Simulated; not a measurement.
## O_i (8-fold void) in Li2O (Fm-3m), charge 0

One charge state (0) of a self-interstitial in Li2O (Fm-3m), run in a cell of 81 host atoms with 1 O put in.

Main program and level: unnamed code; plane-wave PAW DFT, PBEsol; relaxation and single points of a defect supercell.

### Step 1. Starting point

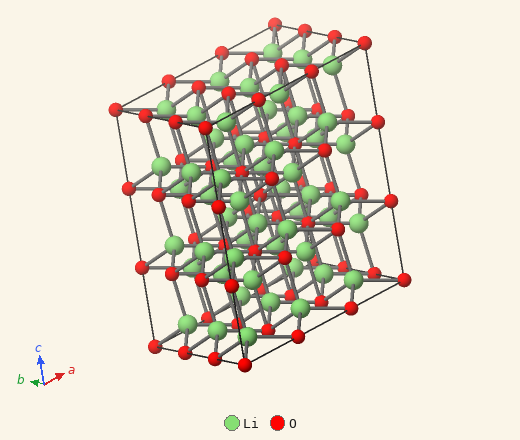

Start, viewed slightly off an axis; lithium green, oxygen red. Some periodic images of atoms are drawn too.

The cell holds 82 atoms: 54 Li and 28 O. Its edges and angles: a = 9.712 Å, b = 9.712 Å, c = 9.712 Å, α = 60.0°, β = 60.0°, γ = 60.0°. It derives from Li2O (space group Fm-3m). Nearest the centre at fractional (0.167, 0.833, 0.833): O82 at 0.00 Å, Li16 at 1.98 Å, Li53 at 1.98 Å, Li22 at 1.98 Å, Li26 at 1.98 Å, Li20 at 1.98 Å, Li79 at 1.98 Å, Li8 at 1.98 Å.

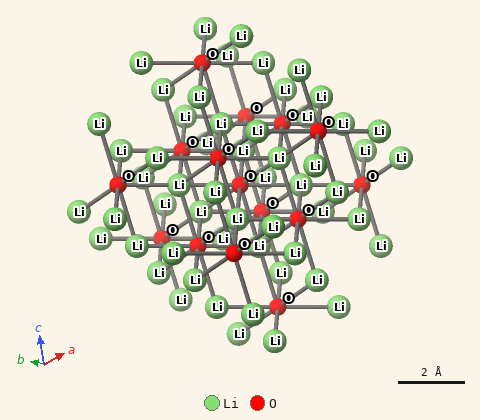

The atoms within 5 Å of the centre.

The host's dielectric constants go in as inputs: 2.94 for the electrons alone, 7.44 with the ions, from a response run on this crystal (DFPT, PBEsol) at that run's own cell.

The cell's shortest repeat is 9.7 Å.

Spin is on, and the cell's moment is fixed at 2 μB.

### Step 2. Relaxing the atoms, PBEsol

Random displacements of about 0.05 Å break the site symmetry at the start, so that the relaxation can reach a distorted minimum if there is one. Forces are taken at one point at (¼, ¼, ¼). The moment is locked at 2 μB to get this spin state; other moments, where tried, are runs of their own.

Input file q0_M2.relax/input.yaml:

```yaml
crystal:
  lattice:
    - [0.0, 6.86718926, 6.86718926]
    - [6.86718926, 0.0, 6.86718926]
    - [6.86718926, 6.86718926, 0.0]
  atoms:
    - { symbol: Li, position: [0.25, 0.25, 0.25] }
    - { symbol: Li, position: [0.08333333, 0.08333333, 0.08333333] }
    - { symbol: O, position: [0.0, 0.0, 0.0] }
    - { symbol: Li, position: [0.25, 0.25, 0.58333333] }
    - { symbol: Li, position: [0.08333333, 0.08333333, 0.41666667] }
    - { symbol: O, position: [0.0, 0.0, 0.33333333] }
    - { symbol: Li, position: [0.25, 0.25, 0.91666667] }
    - { symbol: Li, position: [0.08333333, 0.08333333, 0.75] }
    - { symbol: O, position: [0.0, 0.0, 0.66666667] }
    - { symbol: Li, position: [0.25, 0.58333333, 0.25] }
    - { symbol: Li, position: [0.08333333, 0.41666667, 0.08333333] }
    - { symbol: O, position: [0.0, 0.33333333, 0.0] }
    - { symbol: Li, position: [0.25, 0.58333333, 0.58333333] }
    - { symbol: Li, position: [0.08333333, 0.41666667, 0.41666667] }
    - { symbol: O, position: [0.0, 0.33333333, 0.33333333] }
    - { symbol: Li, position: [0.25, 0.58333333, 0.91666667] }
    - { symbol: Li, position: [0.08333333, 0.41666667, 0.75] }
    - { symbol: O, position: [0.0, 0.33333333, 0.66666667] }
    - { symbol: Li, position: [0.25, 0.91666667, 0.25] }
    - { symbol: Li, position: [0.08333333, 0.75, 0.08333333] }
    - { symbol: O, position: [0.0, 0.66666667, 0.0] }
    - { symbol: Li, position: [0.25, 0.91666667, 0.58333333] }
    - { symbol: Li, position: [0.08333333, 0.75, 0.41666667] }
    - { symbol: O, position: [0.0, 0.66666667, 0.33333333] }
    - { symbol: Li, position: [0.25, 0.91666667, 0.91666667] }
    - { symbol: Li, position: [0.08333333, 0.75, 0.75] }
    - { symbol: O, position: [0.0, 0.66666667, 0.66666667] }
    - { symbol: Li, position: [0.58333333, 0.25, 0.25] }
    - { symbol: Li, position: [0.41666667, 0.08333333, 0.08333333] }
    - { symbol: O, position: [0.33333333, 0.0, 0.0] }
    - { symbol: Li, position: [0.58333333, 0.25, 0.58333333] }
    - { symbol: Li, position: [0.41666667, 0.08333333, 0.41666667] }
    - { symbol: O, position: [0.33333333, 0.0, 0.33333333] }
    - { symbol: Li, position: [0.58333333, 0.25, 0.91666667] }
    - { symbol: Li, position: [0.41666667, 0.08333333, 0.75] }
    - { symbol: O, position: [0.33333333, 0.0, 0.66666667] }
    - { symbol: Li, position: [0.58333333, 0.58333333, 0.25] }
    - { symbol: Li, position: [0.41666667, 0.41666667, 0.08333333] }
    - { symbol: O, position: [0.33333333, 0.33333333, 0.0] }
    - { symbol: Li, position: [0.58333333, 0.58333333, 0.58333333] }
    - { symbol: Li, position: [0.41666667, 0.41666667, 0.41666667] }
    - { symbol: O, position: [0.33333333, 0.33333333, 0.33333333] }
    - { symbol: Li, position: [0.58333333, 0.58333333, 0.91666667] }
    - { symbol: Li, position: [0.41666667, 0.41666667, 0.75] }
    - { symbol: O, position: [0.33333333, 0.33333333, 0.66666667] }
    - { symbol: Li, position: [0.58333333, 0.91666667, 0.25] }
    - { symbol: Li, position: [0.41666667, 0.75, 0.08333333] }
    - { symbol: O, position: [0.33333333, 0.66666667, 0.0] }
    - { symbol: Li, position: [0.58333333, 0.91666667, 0.58333333] }
    - { symbol: Li, position: [0.41666667, 0.75, 0.41666667] }
    - { symbol: O, position: [0.33333333, 0.66666667, 0.33333333] }
    - { symbol: Li, position: [0.58333333, 0.91666667, 0.91666667] }
    - { symbol: Li, position: [0.41666667, 0.75, 0.75] }
    - { symbol: O, position: [0.33333333, 0.66666667, 0.66666667] }
    - { symbol: Li, position: [0.91666667, 0.25, 0.25] }
    - { symbol: Li, position: [0.75, 0.08333333, 0.08333333] }
    - { symbol: O, position: [0.66666667, 0.0, 0.0] }
    - { symbol: Li, position: [0.91666667, 0.25, 0.58333333] }
    - { symbol: Li, position: [0.75, 0.08333333, 0.41666667] }
    - { symbol: O, position: [0.66666667, 0.0, 0.33333333] }
    - { symbol: Li, position: [0.91666667, 0.25, 0.91666667] }
    - { symbol: Li, position: [0.75, 0.08333333, 0.75] }
    - { symbol: O, position: [0.66666667, 0.0, 0.66666667] }
    - { symbol: Li, position: [0.91666667, 0.58333333, 0.25] }
    - { symbol: Li, position: [0.75, 0.41666667, 0.08333333] }
    - { symbol: O, position: [0.66666667, 0.33333333, 0.0] }
    - { symbol: Li, position: [0.91666667, 0.58333333, 0.58333333] }
    - { symbol: Li, position: [0.75, 0.41666667, 0.41666667] }
    - { symbol: O, position: [0.66666667, 0.33333333, 0.33333333] }
    - { symbol: Li, position: [0.91666667, 0.58333333, 0.91666667] }
    - { symbol: Li, position: [0.75, 0.41666667, 0.75] }
    - { symbol: O, position: [0.66666667, 0.33333333, 0.66666667] }
    - { symbol: Li, position: [0.91666667, 0.91666667, 0.25] }
    - { symbol: Li, position: [0.75, 0.75, 0.08333333] }
    - { symbol: O, position: [0.66666667, 0.66666667, 0.0] }
    - { symbol: Li, position: [0.91666667, 0.91666667, 0.58333333] }
    - { symbol: Li, position: [0.75, 0.75, 0.41666667] }
    - { symbol: O, position: [0.66666667, 0.66666667, 0.33333333] }
    - { symbol: Li, position: [0.91666667, 0.91666667, 0.91666667] }
    - { symbol: Li, position: [0.75, 0.75, 0.75] }
    - { symbol: O, position: [0.66666667, 0.66666667, 0.66666667] }
    - { symbol: O, position: [0.166667, 0.833333, 0.833333] }
  host:
    repeats: [3, 3, 3]
    atoms:
      - { symbol: Li, position: [0.75, 0.75, 0.75] }
      - { symbol: Li, position: [0.25, 0.25, 0.25] }
      - { symbol: O, position: [0.0, 0.0, 0.0] }
basis:
  ecutwfc: 420
  xc_grid: 2
hamiltonian:
  xc: pbesol
  pseudopotentials: { kind: paw, paw: { folder: soft_1 }, xc_functional: pbe }
kpoints:
  mp_grid: { grid: [1, 1, 1], shift: [0.25, 0.25, 0.25] }
magnetization:
  spin_polarized: true
  initial_magnetization: 2
  spin_locking: { lock_magnetization: hard }
scf:
  occupations: { method: fixed }
  max_iter: 60
output:
  forces: true
  charged_corrections:
    epsilon: 2.94
    static_epsilon: 7.44
    defect_position: [0.166667, 0.833333, 0.833333]
relax:
  f_tol: 0.02
  max_steps: 80
  random_displacement: { amplitude: 0.05, seed: 9351 }
checkpoint:
  write: "../q0_M2.relax.run"
  compress: false
  write_wavefunctions: true
  write_every: 100000
```

Command:

```bash
$ dft run input.yaml --threads 4 --pin off --max-ram 7536MiB --backend cpu --events-out ev --progress --plain --runs-dir out
```

Numbers of over 12 decimals in the logs are rounded to 6 here.

Log:

```text
[... repeated set-up lines and file paths are left out, and long positions are rounded to six places ...]
Engine: dft, aarch64-unknown-linux-gnu
Pseudopotentials: kind: paw
Pseudopotential: Li, paw, valence charge 3, recommended cutoff 420 eV (normal), soft_1/Li.paw
Pseudopotential: O, paw, valence charge 6, recommended cutoff 420 eV (normal), soft_1/O.paw
Functional definition: PBEsol
  exchange = pbesol_x
  correlation = pbesol_c
Crystal: 82 atoms, lattice volume = 647.690 Å³
Basis set: ecut = 420 eV, 12627 PW (Γ), exchange–correlation on 144×144×144 points (8 copies of the dense FFT grid, shifted against one another)
Bands: 248, of which v1, the nominal top of the filled ones, is band 165 counted from 1 (164 counted from 0)
Symmetry: 1 space group operations
k-points: 1
Non-local potential: Li, projectors of the file, l = 0: 3, l = 1: 2, l = 2: 1
Non-local potential: O, projectors of the file, l = 0: 2, l = 1: 2, l = 2: 1
PAW form: soft (Blöchl's): semilocal exchange-correlation on the pseudo side does not see the compensation charge
PAW frozen core: O, regenerated for the run's functional, and the local potential with it (the file was generated under x = pbe(κ = 0.804, μ = 0.219515), c = pbe(β = 0.066725))
PAW one-centre angular grid: Li, 110 points (default); XC on 64 Gauss nodes
PAW one-centre angular grid: O, 110 points (default); XC on 64 Gauss nodes
Initial density: superposition of atomic densities (chi_scale 0.1, normalization cell, long waves kept (reshape's long-wave potential 0.40 eV rms))
Starting moments: Σ|m| = 2 μB on 82 of 82 sites
Initial wavefunctions: pseudopotential atomic-orbital guess
Functional: x = pbesol(κ = 0.804, μ = 0.123457), c = pbesol(β = 0.046)
SCF iter   1: F=—  HF=-26740.362571 eV  |F-HF|=—  |Δ(HF+E_count)|=         —  Δρ=4.05e-2 (↑2.31e-2 ↓4.05e-2)  dr2=1.74e1  dr2_m=1.82e0  M=2.000 μB ∫|m|=2.030 μB  β_m=0.30  ethr=3.10e-3  ⟨swp⟩=4.0  Hψ=1520  notcnv=0  defer=150
preconditioner: auto → Resta (q_TF=auto, 2.438 Å⁻¹)  ε∞=3.0  [insulator: Δε(μ)=0.037 eV  Ē_g=15.486 eV  n_scr=168 (ndim 8)  ℏωp=21.7 eV  f_vac=0.000  ε∞_Penn≈3.0]
spin=Collinear: Resta preconditioning applied to the charge; magnetization (m = ρ↑ − ρ↓) channel mixes plain (no charge-response kernel on spin).
SCF iter   2: F=—  HF=-26739.319594 eV  |F-HF|=—  |Δ(HF+E_count)|=    1.04e0  Δρ=2.68e-2 (↑1.98e-2 ↓2.68e-2)  dr2=7.33e0  dr2_m=9.58e-1  M=2.000 μB ∫|m|=2.035 μB  β_m=0.47  ethr=3.10e-3  ⟨swp⟩=2.5  Hψ=714  notcnv=0  defer=161
SCF iter   3: F=—  HF=-26740.789809 eV  |F-HF|=—  |Δ(HF+E_count)|=    1.47e0  Δρ=2.20e-2 (↑1.12e-2 ↓2.20e-2)  dr2=4.33e0  dr2_m=5.53e-1  M=2.000 μB ∫|m|=2.092 μB  β_m=0.50  ethr=2.22e-3  ⟨swp⟩=2.0  Hψ=631  notcnv=0  defer=160
SCF iter   4: F=—  HF=-26740.974713 eV  |F-HF|=—  |Δ(HF+E_count)|=   1.85e-1  Δρ=1.18e-2 (↑4.76e-3 ↓1.18e-2)  dr2=1.43e0  dr2_m=1.30e-1  M=2.000 μB ∫|m|=2.116 μB  β_m=0.45  ethr=1.31e-3  ⟨swp⟩=2.0  Hψ=627  notcnv=0  defer=161
SCF iter   5: F=—  HF=-26740.862285 eV  |F-HF|=—  |Δ(HF+E_count)|=   1.12e-1  Δρ=1.17e-2 (↑1.40e-3 ↓1.17e-2)  dr2=5.09e-1  dr2_m=1.95e-1  M=2.000 μB ∫|m|=2.144 μB  β_m=0.43  ethr=4.32e-4  ⟨swp⟩=2.5  Hψ=548  notcnv=0  defer=161
SCF iter   6: F=—  HF=-26740.874094 eV  |F-HF|=—  |Δ(HF+E_count)|=   1.18e-2  Δρ=7.26e-3 (↑1.03e-3 ↓7.26e-3)  dr2=1.63e-1  dr2_m=7.77e-2  M=2.000 μB ∫|m|=2.143 μB  β_m=0.72  ethr=1.54e-4  ⟨swp⟩=2.0  Hψ=429  notcnv=0  defer=156
SCF iter   7: F=—  HF=-26740.913147 eV  |F-HF|=—  |Δ(HF+E_count)|=   3.91e-2  Δρ=4.06e-3 (↑1.39e-3 ↓4.06e-3)  dr2=1.04e-1  dr2_m=1.91e-2  M=2.000 μB ∫|m|=2.147 μB  β_m=0.63  ethr=4.93e-5  ⟨swp⟩=2.0  Hψ=539  notcnv=0  defer=162
SCF iter   8: F=—  HF=-26740.907952 eV  |F-HF|=—  |Δ(HF+E_count)|=   5.19e-3  Δρ=2.73e-3 (↑4.28e-4 ↓2.73e-3)  dr2=3.31e-2  dr2_m=1.10e-2  M=2.000 μB ∫|m|=2.150 μB  β_m=0.53  ethr=3.15e-5  ⟨swp⟩=2.0  Hψ=652  notcnv=0  defer=162
SCF iter   9: F=—  HF=-26740.907086 eV  |F-HF|=—  |Δ(HF+E_count)|=   8.66e-4  Δρ=2.07e-3 (↑1.69e-4 ↓2.07e-3)  dr2=1.80e-2  dr2_m=6.42e-3  M=2.000 μB ∫|m|=2.150 μB  β_m=0.66  ethr=1.00e-5  ⟨swp⟩=2.0  Hψ=477  notcnv=0  defer=162
SCF iter  10: F=—  HF=-26740.906298 eV  |F-HF|=—  |Δ(HF+E_count)|=   7.88e-4  Δρ=1.09e-3 (↑1.17e-4 ↓1.09e-3)  dr2=4.04e-3  dr2_m=1.73e-3  M=2.000 μB ∫|m|=2.151 μB  β_m=0.71  ethr=5.45e-6  ⟨swp⟩=2.0  Hψ=455  notcnv=0  defer=158
SCF iter  11: F=—  HF=-26740.907124 eV  |F-HF|=—  |Δ(HF+E_count)|=   8.27e-4  Δρ=3.79e-4 (↑6.80e-5 ↓3.79e-4)  dr2=4.81e-4  dr2_m=2.10e-4  M=2.000 μB ∫|m|=2.150 μB  β_m=0.85  ethr=1.22e-6  ⟨swp⟩=2.0  Hψ=612  notcnv=0  defer=156
SCF iter  12: F=—  HF=-26740.907204 eV  |F-HF|=—  |Δ(HF+E_count)|=   7.98e-5  Δρ=2.00e-4 (↑8.94e-5 ↓2.00e-4)  dr2=3.66e-4  dr2_m=3.93e-5  M=2.000 μB ∫|m|=2.150 μB  β_m=0.76  ethr=1.46e-7  ⟨swp⟩=2.0  Hψ=564  notcnv=0  defer=156
SCF iter  13: F=—  HF=-26740.907151 eV  |F-HF|=—  |Δ(HF+E_count)|=   5.32e-5  Δρ=1.54e-4 (↑3.88e-5 ↓1.54e-4)  dr2=8.30e-5  dr2_m=2.84e-5  M=2.000 μB ∫|m|=2.150 μB  β_m=0.60  ethr=1.11e-7  ⟨swp⟩=2.0  Hψ=563  notcnv=0  defer=156
SCF iter  14: F=—  HF=-26740.907154 eV  |F-HF|=—  |Δ(HF+E_count)|=   3.11e-6  Δρ=2.55e-5 (↑8.02e-6 ↓2.55e-5)  dr2=3.95e-6  dr2_m=9.80e-7  M=2.000 μB ∫|m|=2.150 μB  β_m=0.63  ethr=3.03e-9  ⟨swp⟩=1.5  Hψ=1149  notcnv=0
SCF iter  15: F=-26740.907153 eV  HF=-26740.907154 eV  |F-HF|=4.03e-7  |Δ(HF+E_count)|=   7.26e-8  Δρ=1.23e-5 (↑3.56e-6 ↓1.23e-5)  dr2=7.88e-7  dr2_m=2.35e-7  M=2.000 μB ∫|m|=2.150 μB  ethr=1.20e-9  ⟨swp⟩=3.0  Hψ=996  notcnv=0
SCF 1 converged in 15 iterations: F = -26740.907153 eV  dr2 = 7.88e-7
  greatest PAW one-centre occupation: 1.000 electrons in one spin orbital (limit 2), on the Li atom at site 52 (counted from 0), in its partial waves of l = 0
relax step   1: F+E_penalty+E_count = -26740.90715343 eV  Δ(F+E_penalty+E_count) = +0.000e0 eV  max|allowed force component| = 2.179e0 eV/Å  Δτ_max = 0.0000 Å  (15 SCF iters, dr2 threshold 1.00e-5 eV, accepted)
[... the SCF cycles and remarks between the steps are left out from here to the last step ...]
relax step   2: F+E_penalty+E_count = -26741.95822135 eV  Δ(F+E_penalty+E_count) = -1.051e0 eV  max|allowed force component| = 1.130e0 eV/Å  Δτ_max = 0.0963 Å  (7 SCF iters, dr2 threshold 1.00e-4 eV, accepted)
relax step   3: F+E_penalty+E_count = -26742.12885741 eV  Δ(F+E_penalty+E_count) = -1.706e-1 eV  max|allowed force component| = 1.190e0 eV/Å  Δτ_max = 0.2000 Å  (9 SCF iters, dr2 threshold 7.98e-5 eV, accepted)
relax step   4: F+E_penalty+E_count = -26742.46950349 eV  Δ(F+E_penalty+E_count) = -3.406e-1 eV  max|allowed force component| = 1.542e-1 eV/Å  Δτ_max = 0.1992 Å  (9 SCF iters, dr2 threshold 1.00e-4 eV, accepted)
relax step   5: F+E_penalty+E_count = -26742.29667489 eV  Δ(F+E_penalty+E_count) = +1.728e-1 eV  max|allowed force component| = 3.583e-1 eV/Å  Δτ_max = 0.1238 Å  (11 SCF iters, dr2 threshold 1.49e-6 eV, rejected (line search))
relax step   6: F+E_penalty+E_count = -26742.48025669 eV  Δ(F+E_penalty+E_count) = -1.075e-2 eV  max|allowed force component| = 9.967e-2 eV/Å  Δτ_max = 0.0619 Å  (14 SCF iters, accepted)
relax step   7: F+E_penalty+E_count = -26742.49612601 eV  Δ(F+E_penalty+E_count) = -1.587e-2 eV  max|allowed force component| = 7.324e-2 eV/Å  Δτ_max = 0.0512 Å  (10 SCF iters, dr2 threshold 6.21e-7 eV, accepted)
relax step   8: F+E_penalty+E_count = -26742.41220344 eV  Δ(F+E_penalty+E_count) = +8.392e-2 eV  max|allowed force component| = 4.095e-1 eV/Å  Δτ_max = 0.0901 Å  (9 SCF iters, dr2 threshold 2.24e-6 eV, rejected (line search))
relax step   9: F+E_penalty+E_count = -26742.50373633 eV  Δ(F+E_penalty+E_count) = -7.610e-3 eV  max|allowed force component| = 6.431e-2 eV/Å  Δτ_max = 0.0176 Å  (14 SCF iters, accepted)
relax step  10: F+E_penalty+E_count = -26742.50791489 eV  Δ(F+E_penalty+E_count) = -4.179e-3 eV  max|allowed force component| = 9.067e-2 eV/Å  Δτ_max = 0.0365 Å  (8 SCF iters, dr2 threshold 2.23e-6 eV, accepted)
relax step  11: F+E_penalty+E_count = -26742.50919529 eV  Δ(F+E_penalty+E_count) = -1.280e-3 eV  max|allowed force component| = 5.672e-2 eV/Å  Δτ_max = 0.0222 Å  (6 SCF iters, dr2 threshold 6.34e-6 eV, accepted)
relax step  12: F+E_penalty+E_count = -26742.51254707 eV  Δ(F+E_penalty+E_count) = -3.352e-3 eV  max|allowed force component| = 1.183e-2 eV/Å  Δτ_max = 0.0118 Å  (6 SCF iters, dr2 threshold 1.26e-6 eV, accepted)
iter 1 solved again at ethr=3.14e-10 eV; its pass at ethr=3.10e-3 eV (dr2=1.04e-6 eV) is discarded
SCF iter   1: F=—  HF=-26742.512548 eV  |F-HF|=—  |Δ(HF+E_count)|=         —  Δρ=8.47e-6 (↑6.33e-6 ↓8.47e-6)  dr2=1.04e-6  dr2_m=3.83e-8  M=2.000 μB ∫|m|=2.172 μB  β_m=0.30  ethr=3.14e-10  ⟨swp⟩=1.0  Hψ=1132  notcnv=0  defer=156
SCF iter   2: F=—  HF=-26742.512548 eV  |F-HF|=—  |Δ(HF+E_count)|=   9.72e-8  Δρ=3.73e-6 (↑3.17e-6 ↓3.73e-6)  dr2=1.93e-7  dr2_m=1.00e-8  M=2.000 μB ∫|m|=2.172 μB  β_m=0.36  ethr=3.14e-10  ⟨swp⟩=2.0  Hψ=562  notcnv=0  defer=156
SCF iter   3: F=-26742.512548 eV  HF=-26742.512548 eV  |F-HF|=1.86e-8  |Δ(HF+E_count)|=   3.75e-8  Δρ=2.24e-6 (↑1.93e-6 ↓2.24e-6)  dr2=7.74e-8  dr2_m=4.07e-9  M=2.000 μB ∫|m|=2.172 μB  ethr=3.03e-11  ⟨swp⟩=3.0  Hψ=1000  notcnv=0
SCF 13 converged in 3 iterations: F = -26742.512548 eV  dr2 = 7.74e-8
relax step  13: F+E_penalty+E_count = -26742.51254762 eV  Δ(F+E_penalty+E_count) = -5.474e-7 eV  max|allowed force component| = 1.175e-2 eV/Å  Δτ_max = 0.0000 Å  (3 SCF iters, accepted)
NSCF: frozen V_eff on 1 k-points
the band table was solved once a step of the walk had ended and its energy, with any forces and stress, was formed, with the checks that follow a solve (2424 applications of the Hamiltonian). They found nothing against the state; [...]
SCF converged after 3 iterations
Magnetization: 2.0000 μB (166.0000 up, 164.0000 down)
Absolute magnetization: 2.1692 μB (∫|ρ↑−ρ↓|, with the PAW one-centre terms)
Spin contamination: 0.0060 ħ² per cell (⟨S²⟩ above its minimum at these occupations)
Per-site moments (μB) at R_I (Å): [(5.7751398645007665e-6, 0.814608), (0.000183249, 0.779061), (0.010018, 0.775232), [... 79 left out ...]
Free energy (F): -26742.512548 eV
Harris-Foulkes:  -26742.512548 eV  (|F-HF|=1.86e-8)
Internal energy: -26742.512548 eV  (E = F + TS)
E sigma→0 (E₀):  -26742.512548 eV
Fermi energy:    3.683283 (↑ 3.442132, ↓ 3.683283) eV
--- Per-component energies (eV) ---
  E_band       = -4597.969115
  E_kinetic    = 5699.211686
  E_local      = -15801.766505  (includes V_loc(G=0)·N_el)
  E_nonlocal   = 443.808333
  E_hartree    = 5202.871371
  E_xc         = -2514.396312
  E_vxc        = -3236.849054  (∫ρ·V_xc dr)
  E_paw        = -5621.042220  (= ΣΔE_a)
  E_vpaw       = -2108.153804  (= ΣTr[D̂ρ^β])
  E_aug_tail   = 0.037678  (compensation charges beyond the density's cutoff)
  E_ewald      = -14152.224642
  E_core_change = 0.988062  (= ΣΔE_core)
  E_smearing   = -0.000000  (= −TS)
  E_closure    = 0.000000  (closes the sum)
  Σ components = -26742.512548   (vs F -26742.512548, Δ=0.00e0)
--- Forces (eV/Å), atoms counted from 1 ---
  atom   1  Li     0.00183832     0.00048077    -0.00056678
  atom   2  Li     0.00091073    -0.00076674    -0.00210335
  [... 5 atoms left out ...]
  atom   8  Li    -0.00386630    -0.00200342    -0.00345191
  [... 7 atoms left out ...]
  atom  16  Li     0.00361323     0.00177120     0.00395700
  [... 3 atoms left out ...]
  atom  20  Li    -0.00064394    -0.00196427    -0.00001758
  [... 1 atom left out ...]
  atom  22  Li     0.00078798     0.00184573     0.00088189
  [... 2 atoms left out ...]
  atom  25  Li    -0.00053576     0.00255441    -0.00251463
  atom  26  Li     0.00049110    -0.00239905     0.00132283
  [... 26 atoms left out ...]
  atom  53  Li    -0.00040079    -0.00200175    -0.00095421
  atom  54  O     -0.01174731    -0.00171064    -0.00809020
  [... 24 atoms left out ...]
  atom  79  Li     0.00121828     0.00219537     0.00053106
  [... 2 atoms left out ...]
  atom  82  O      0.00230555     0.00004004     0.00001545
  max |Σ_I F_I| component: 3.81e-5 eV/Å
--- Band table (eV) ---
  k-point 0 ↑: bands = ["-39.2750", "-39.2167", "-39.1876", "-39.1868", [... 240 left out ...] "16.4074", "16.4515", "16.4913", "16.5363"]
  k-point 0 ↓: bands = ["-39.2796", "-39.2221", "-39.1926", "-39.1918", [... 240 left out ...] "16.4158", "16.4626", "16.5155", "16.5717"]
--- Relaxed structure (13 steps of the walk, 11 accepted, 0 SCFs on fresh bases) ---
  F+E_penalty+E_count = -26742.51254762 eV   max|allowed force component| = 1.175e-2 eV/Å
  atoms:
    - { symbol: Li, position: [0.249538, 0.249821, 0.250309] }
    - { symbol: Li, position: [0.079129, 0.087057, 0.087533] }
    [... 5 atoms left out ...]
    - { symbol: Li, position: [0.080109, 0.081706, 0.757771] }
    [... 7 atoms left out ...]
    - { symbol: Li, position: [0.252662, 0.584821, 0.909740] }
    [... 3 atoms left out ...]
    - { symbol: Li, position: [0.080155, 0.757223, 0.082127] }
    [... 1 atom left out ...]
    - { symbol: Li, position: [0.252622, 0.909313, 0.585363] }
    [... 2 atoms left out ...]
    - { symbol: Li, position: [0.241967, 0.918676, 0.919029] }
    - { symbol: Li, position: [0.090841, 0.747874, 0.748422] }
    [... 26 atoms left out ...]
    - { symbol: Li, position: [0.416492, 0.746560, 0.747098] }
    - { symbol: O, position: [0.351369, 0.649334, 0.649764] }
    [... 24 atoms left out ...]
    - { symbol: Li, position: [0.916317, 0.919962, 0.920350] }
    [... 2 atoms left out ...]
    - { symbol: O, position: [0.166412, 0.833242, 0.833749] }
```

Elapsed: 2.9 min, on 4 threads of Arm Neoverse V2, shared host; peak memory 2 GiB.

[end of part 1 of 2]

[Logs are printed without paths, hosts, clocks, repeated set-up lines and the standing remarks that a program may print on its own settings, such as how far it seeks lower states.]

[Hosts, paths, dates, database ids (printed as entryN), source tags and the programs' standing remarks are cut or masked in the printed files.]

[A defect's name tells the site on which it was built; relaxed atoms can leave that site.]

[For some hosts the program warned that the k-mesh of the response run may be too coarse for force constants and the static dielectric constant; such warnings are not shown here.]
